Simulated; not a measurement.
Single-point calculation of LiVO$_{2}$

System: LiVO$_{2}$ (4 atoms in the cell).
Method: DFT PBE+U, scalar-relativistic, plane waves, PAW, Ueff = 3.25 eV on V d, spin-polarised.

The structure derives from an entry of the Crystallography Open Database. Figures and captions count atoms from 1; the log counts them from 0 in places.

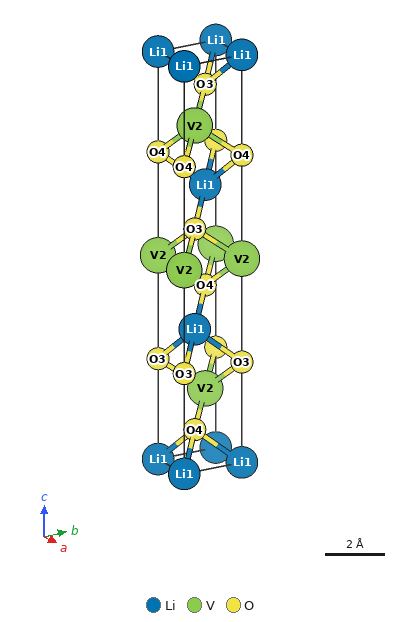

The input geometry (ball-and-stick view of the cell 3 times as large as that of the calculation, set on its symmetry axes, seen slightly off an axis; atoms are numbered from 1 in the order of the input). An atom can appear more than once, as a periodic image.

The input:
```yaml
crystal:
  lattice:
    - [1.454558945, 0.8397899984, 4.6843394645]
    - [-1.454558945, 0.8397899984, 4.6843394645]
    - [0.0, -1.6795799969, 4.6843394645]
  atoms:
    - { symbol: Li, position: [0.0, 0.0, 0.0] }
    - { symbol: V, position: [0.5, 0.5, 0.5], spin: 1.69 }
    - { symbol: O, position: [0.2462385341, 0.2462385341, 0.2462385341] }
    - { symbol: O, position: [0.7537614659, 0.7537614659, 0.7537614659] }
basis:
  ecutwfc: 420
  ecutrho_ratio: 4
kpoints:
  mp_grid: { grid: [10, 10, 10] }
hamiltonian:
  xc: pbe
  hubbard: { sites: [{ species: V, l: d, u_eff: 3.25 }] }
scf:
  occupations: { method: gaussian, width: 0.05 }
  lower_state_search: "off"
output:
  forces: true
  stress: true
  eigenvalues: true
  populations: true
  hubbard: { sites: [{ species: V, l: d }] }
  eigenstates:
    kpoints:
      - [0.0, 0.333333333, -0.333333333]
      - [0.002778003, 0.33055533, -0.333333333]
      - [-0.002778003, 0.336111336, -0.333333333]
      - [0.001603881, 0.334937214, -0.336541095]
      - [-0.001603881, 0.331729453, -0.330125572]
      - [0.008946429, 0.342279763, -0.324386904]
      - [-0.008946429, 0.324386904, -0.342279763]
      - [0.00309846, 0.332503104, -0.335601563]
      - [-0.00309846, 0.334163563, -0.331065103]
      - [0.008290426, 0.337695069, -0.327007252]
      - [-0.008290426, 0.328971597, -0.339659414]
      - [0.007460196, 0.340793529, -0.329275482]
      - [-0.007460196, 0.325873138, -0.337391184]
      - [0.007695105, 0.337820677, -0.330020112]
      - [-0.007695105, 0.32884599, -0.336646555]
      - [0.0, 0.333333333, -0.333333333]
      - [0.002778003, 0.33055533, -0.333333333]
      - [-0.002778003, 0.336111336, -0.333333333]
      - [0.001603881, 0.334937214, -0.336541095]
      - [-0.001603881, 0.331729453, -0.330125572]
      - [0.008946429, 0.342279763, -0.324386904]
      - [-0.008946429, 0.324386904, -0.342279763]
      - [0.00309846, 0.332503104, -0.335601563]
      - [-0.00309846, 0.334163563, -0.331065103]
      - [0.008290426, 0.337695069, -0.327007252]
      - [-0.008290426, 0.328971597, -0.339659414]
      - [0.007460196, 0.340793529, -0.329275482]
      - [-0.007460196, 0.325873138, -0.337391184]
      - [0.007695105, 0.337820677, -0.330020112]
      - [-0.007695105, 0.32884599, -0.336646555]
    de_dk: true
    e_range: [-1.548409986728, 1.53184541581]
magnetization:
  spin_polarized: true
checkpoint:
  read: start.run
  write: ck
  compress: false
  write_wavefunctions: false
  write_every: 100000
```

Run as:
```bash
dft run input.yaml --threads 4 --pin off --max-ram 9216MiB --backend cpu --events-out ev --progress --plain --runs-dir out
```

Log:
```
basis.fft_grid_basis auto: the FFT boxes are laid along the combinations [[1, 0, -1], [0, 1, -1], [0, 0, 1]] of the cell's own vectors, 2.909, 2.909 and 4.976 Å long. The dense box has 20×20×36 points. Along the cell's own vectors, as sized, it would have 36×36×36, 3.24 times as many. Of the 12 symmetry operations that the crystal satisfies within crystal.symmetry.tolerance (time reversal apart; of a slab, those that keep its plane) the dense box along the cell's own vectors carries 12, and the one as laid loses 8 of those. basis.fft_grid_basis: typed keeps the cell's own vectors: state it where this run's energies or levels are differenced outside the engine with another run's, or held beside a run that keeps those vectors.
Li: projections on atomic orbitals take those of the free atom 1s2 2s1, of charge +0.00 (hamiltonian.pseudopotentials.projection_atoms); the dataset's partial waves leave at most 8.9e-11 of an orbital's norm unspanned inside its sphere
V: projections on atomic orbitals take those of the free atom [Ne] 3s2 3p6 3d3 4s2, of charge +0.00 (hamiltonian.pseudopotentials.projection_atoms); the dataset's partial waves leave at most 5.8e-7 of an orbital's norm unspanned inside its sphere
O: projections on atomic orbitals take those of the free atom [He] 2s2 2p4, of charge +0.00 (hamiltonian.pseudopotentials.projection_atoms); the dataset's partial waves leave at most 1.9e-8 of an orbital's norm unspanned inside its sphere
Engine: dft, aarch64-unknown-linux-gnu
Pseudopotentials: kind: paw
Pseudopotential: Li, paw, valence charge 3, recommended cutoff 420 eV (normal), Li.paw
Pseudopotential: V, paw, valence charge 13, recommended cutoff 420 eV (normal), V.paw
Pseudopotential: O, paw, valence charge 6, recommended cutoff 420 eV (normal), O.paw
Functional definition: PBE
  parameter kappa = 0.804
  parameter beta = 0.06672455060314922
  exchange = pbe_x(kappa = kappa, mu = beta*pi^2/3)
  correlation = pbe_c(beta = beta)
Crystal: 4 atoms, lattice volume = 34.332 Å³
Basis set: ecut = 420 eV, 669 PW (Γ), FFT grids on a1−a3, a2−a3, a3, exchange–correlation on 40×40×72 points (8 copies of the dense FFT grid, shifted against one another)
Bands: 19, of which v1, the nominal top of the filled ones, is band 14 counted from 1 (13 counted from 0)
Symmetry: 12 space group operations
Space group: R-3m (ITA 166), of the structure as read, at distance tolerance 3.3e-5 Å
Magnetic group: BNS 166.97 (UNI 1327), of the structure as read, at distance tolerance 3.3e-5 Å
k-points: 116 of 1000
Non-local potential: Li, projectors of the file, l = 0: 3, l = 1: 2, l = 2: 1
Non-local potential: V, projectors of the file, l = 0: 3, l = 1: 2, l = 2: 3, l = 3: 1
Non-local potential: O, projectors of the file, l = 0: 2, l = 1: 2, l = 2: 1
PAW form: soft (Blöchl's): semilocal exchange-correlation on the pseudo side does not see the compensation charge
PAW one-centre angular grid: Li, 110 points (default); XC on 64 Gauss nodes
PAW one-centre angular grid: V, 590 points (default); XC on 64 Gauss nodes
PAW one-centre angular grid: O, 110 points (default); XC on 64 Gauss nodes
Initial density: read from a saved state, or passed on in memory by an earlier SCF of this step, an earlier step, the calling program or the single point that the run made first
Starting moments: Σ|m| = 1.69 μB on 1 of 4 sites; this step starts from the density that it was given
Initial wavefunctions: pseudopotential atomic-orbital guess
Functional: x = pbe(κ = 0.804, μ = 0.2195149727645171), c = pbe(β = 0.06672455060314922)
iter 1 solved again at ethr=2.39e-8 eV; its pass at ethr=3.10e-3 eV (dr2=6.71e-6 eV) is discarded
SCF iter   1: F=—  HF=-4253.653424 eV  |F-HF|=—  |Δ(HF+E_count)|=         —  Δρ=1.39e-7 (↑1.30e-7 ↓1.39e-7)  dr2=6.70e-12  dr2_m=2.62e-12  M=2.000 μB ∫|m|=2.050 μB  β_m=0.30  ethr=2.39e-8  ⟨swp⟩=3.0  Hψ=29227  notcnv=0
eigensolver tolerance schedule: the retry pair's looser diagonalisation over-reported the residual by 1001346.35 of it (diagonalisation noise at an unbounded share of the residual, at the tolerance the schedule requests for it); recorded, not acted on — ethr = c·dr2/N_el stays at c = 1.0e-1
preconditioner: auto → none  [insulator: Δε(μ)=1.884 eV  Ē_g=11.806 eV  σ=0.050 eV  W_gap=1.00  n_scr=8 (ndim 8)  ℏωp=26.9 eV  f_vac=0.000  D(μ)=0.00/eV (n_scr^D=0)  ε∞_Penn≈6.2]
SCF iter   2: F=—  HF=-4253.653422 eV  |F-HF|=—  |Δ(HF+E_count)|=   1.67e-6  Δρ=1.01e-7 (↑1.01e-7 ↓7.83e-8)  dr2=4.20e-12  dr2_m=8.28e-13  M=2.000 μB ∫|m|=2.050 μB  β_m=0.28  ethr=1.00e-12  ⟨swp⟩=7.7  Hψ=21912  notcnv=0
SCF iter   3: F=-4253.653422 eV  HF=-4253.653422 eV  |F-HF|=3.46e-11  |Δ(HF+E_count)|=  1.64e-11  Δρ=6.84e-8 (↑6.84e-8 ↓4.61e-8)  dr2=4.97e-13  dr2_m=5.67e-13  M=2.000 μB ∫|m|=2.050 μB  ethr=1.00e-12  ⟨swp⟩=3.0  Hψ=14588  notcnv=0
SCF 1 converged in 3 iterations: F = -4253.653422 eV  dr2 = 4.97e-13
  greatest PAW one-centre occupation: 1.000 electrons in one spin orbital (limit 2), on the Li atom at site 0 (counted from 0), in its partial waves of l = 0
NSCF: frozen V_eff on 30 k-points
SCF converged after 3 iterations
Magnetization: 2.0000 μB (15.0000 up, 13.0000 down)
Absolute magnetization: 2.0505 μB (∫|ρ↑−ρ↓|, with the PAW one-centre terms)
Spin contamination: 0.0101 ħ² per cell (⟨S²⟩ above its minimum at these occupations)
Per-site moments (μB) at R_I (Å): [(-0.0018549383272318943, 0.8572688770770519), (1.5394952181656911, 0.8323321854051855), (0.013467913114961882, 0.8323321854051855), (0.013467913114961864, 0.8323321854051855)]
Free energy (F): -4253.653422 eV
Harris-Foulkes:  -4253.653422 eV  (|F-HF|=3.46e-11)
Internal energy: -4253.653422 eV  (E = F + TS)
E sigma→0 (E₀):  -4253.653422 eV
Fermi energy:    11.754513 eV
--- Per-component energies (eV) ---
  E_band       = -263.803635
  E_kinetic    = 712.669022
  E_local      = -1933.148761  (includes V_loc(G=0)·N_el)
  E_nonlocal   = 18.397665
  E_hartree    = 796.022809
  E_xc         = -290.605115
  E_vxc        = -369.971055  (∫ρ·V_xc dr)
  E_hubbard    = 1.854785  (on-site DFT+U / exact-exchange correction)
  E_vhub       = -1.744081  (the Hubbard potential's part of the band-sum identity)
  E_paw        = -1450.811658  (= ΣΔE_a)
  E_vpaw       = -282.057331  (= ΣTr[D̂ρ^β])
  E_aug_tail   = 0.005316  (compensation charges beyond the density's cutoff)
  E_ewald      = -2108.037484
  E_smearing   = -0.000000  (= −TS)
  E_closure    = 0.000000  (closes the sum)
  Σ components = -4253.653422   (vs F -4253.653422, Δ=0.00e0)
--- Forces (eV/Å), atoms counted from 1 ---
  atom   1  Li     0.00000000     0.00000000     0.00000000
  atom   2  V      0.00000000     0.00000000     0.00000000
  atom   3  O      0.00000000    -0.00000000     0.00053507
  atom   4  O      0.00000000     0.00000000    -0.00053507
  max |Σ_I F_I| component: 1.16e-18 eV/Å
--- Stress (GPa, compression-positive) ---
       12.589086       0.000000       0.000000
        0.000000      12.589086       0.000000
        0.000000       0.000000      12.549384
  P = ⅓ Tr σ = 12.5759 GPa (125.759 kbar)
--- Band table (eV; the first three rows and the last of 232) ---
  k-point 0 ↑: bands = ["-54.1228", "-33.4788", "-28.1936", "-27.7138", "-27.7138", "-8.4189", "-6.9540", "4.4931", "6.4332", "6.4332", "8.9193", "8.9193", "8.9668", "9.2010", "9.2010", "12.8654", "15.0558", "15.0558", "16.3256"]
  k-point 1 ↑: bands = ["-54.1187", "-33.4762", "-28.1859", "-27.7504", "-27.7216", "-8.3085", "-6.9599", "4.6412", "6.1718", "6.5205", "8.0791", "8.3275", "8.9838", "9.6148", "9.7522", "12.8939", "14.8196", "15.0305", "16.7665"]
  k-point 2 ↑: bands = ["-54.1078", "-33.4696", "-28.1660", "-27.8457", "-27.7420", "-8.0125", "-6.9737", "4.9925", "5.7075", "6.6851", "6.8864", "7.7748", "8.7431", "9.8603", "10.2524", "12.9562", "14.6510", "14.9905", "17.8550"]
  k-point 115 ↓: bands = ["-52.2551", "-33.4850", "-26.7796", "-25.6481", "-25.6481", "-8.0901", "-7.2380", "6.1090", "7.0058", "7.0058", "7.1417", "8.8454", "8.8454", "13.9445", "14.5115", "14.5115", "16.0012", "16.0012", "17.7947"]
Occupation matrices written to [file]
--- Löwdin populations: 4 sites ---
  site symbol       q [e]    m [muB]
     0     Li      2.2760     0.0032
     1      V     11.7355     1.9697
     2      O      6.9173     0.0092
     3      O      6.9173     0.0092
  spilling = 0.005497 (of n_electrons = 28.000000)
--- Occupation matrices: 1 shell (run DFT+U table (all-electron-ortho-atomic); ε = 7.98e-5) ---
  V1 d_3D: site group D3d (-3m)
  V1 d_3D up     Tr n = 2.6544  λ = 0.159 0.266 0.266 0.982 0.982  [z2 1.00 (T2g 1.00) A1g(1.00) | 2× xz 0.28 (Eg 0.99) Eg(1.00) | 2× x2-y2 0.28 (T2g 0.99) Eg(1.00)]
  V1 d_3D dn     Tr n = 0.7017  λ = 0.083 0.083 0.095 0.220 0.220  [2× x2-y2 0.32 (T2g 1.00) Eg(1.00) | z2 1.00 (T2g 1.00) A1g(1.00) | 2× xz 0.32 (Eg 1.00) Eg(1.00)]
  Tr n, λ and their labels are of the run-group-symmetrised matrices; stabiliser: 12 of 24 elements of G0×{1,Θ} (closed), max defect 1.7e-15 at τ = 1.7e-5
```

File populations.tsv:
```
# site	symbol	l	j	q_up	q_dn
# orbitals = lowdin
# n_electrons = 28.000000
# spilling = 0.005497
# projection_atom_Li: 1s2 2s1
# projection_atom_V: [Ne] 3s2 3p6 3d3 4s2
# projection_atom_O: [He] 2s2 2p4
0	Li	0_1S	-	0.976102	0.975802
0	Li	0_2S	-	0.163533	0.160595
1	V	0_3S	-	0.991075	0.991047
1	V	0_4S	-	0.206743	0.189502
1	V	1_3P	-	2.995351	2.995169
1	V	2_3D	-	2.659420	0.707158
2	O	0_2S	-	0.885242	0.884927
2	O	1_2P	-	2.577986	2.569136
3	O	0_2S	-	0.885242	0.884927
3	O	1_2P	-	2.577986	2.569136
```

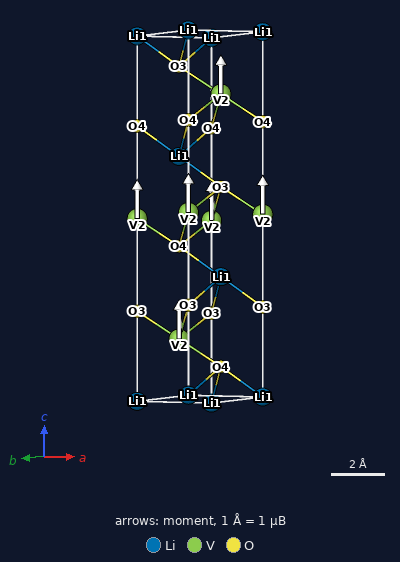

Magnetic moments of the sites as white arrows (ball-and-stick view of the cell 3 times as large as that of the calculation, set on its symmetry axes, seen at an oblique angle; atoms are numbered from 1 in the order of the input); small moments hardly show. The run is collinear, so the axis drawn is arbitrary. Site moments: V2 (1.54 μB). They are counted near the atoms and needn't add up to the moment of the cell.

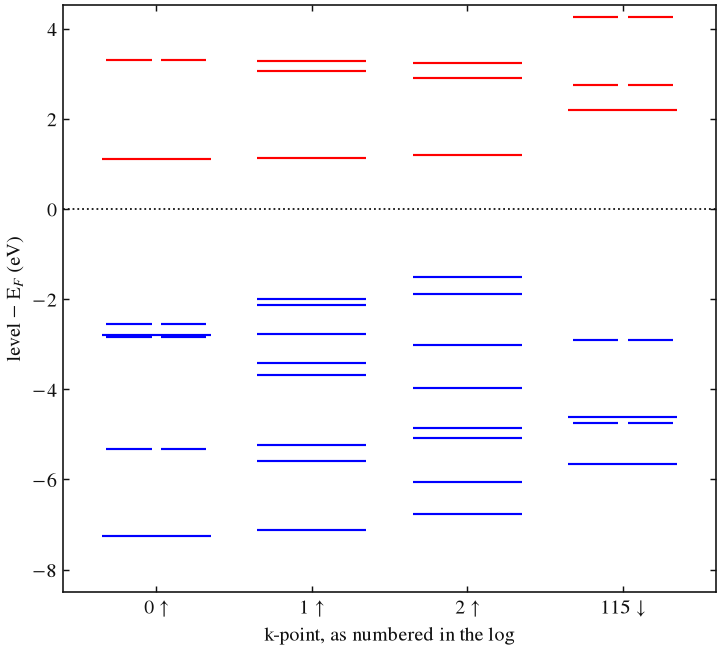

Kohn–Sham levels near the Fermi level (dotted) at the few k-points that the log prints; levels within 0.02 eV of each other stand side by side. Among these points the highest filled and lowest empty levels are 2.61 eV apart; the gap on the full mesh, 1.88 eV, has an edge at a point that isn't printed.

Summary:

```csv
quantity,value
outcome,converged
space group (tolerance 0.01 Å),R-3m (166)
electrons treated,28
free energy,−4253.6534 eV
Fermi energy,11.755 eV
gap on the k-point mesh,1.88 eV
net moment of the cell,2.00 μB
integrated absolute moment,2.05 μB
pressure,12.58 GPa
largest force (length of the vector),0.001 eV/Å
hardware,"4 threads of Arm Neoverse V2, 24 GiB of memory available, shared host"
wall time,3.3 s (CPU time 12 s)
peak memory,0.46 GiB
```

Remarks:

The program warns: the state was not tested for a lower one. The cell is under a pressure of 12.6 GPa at this level, so it is not at its equilibrium volume.
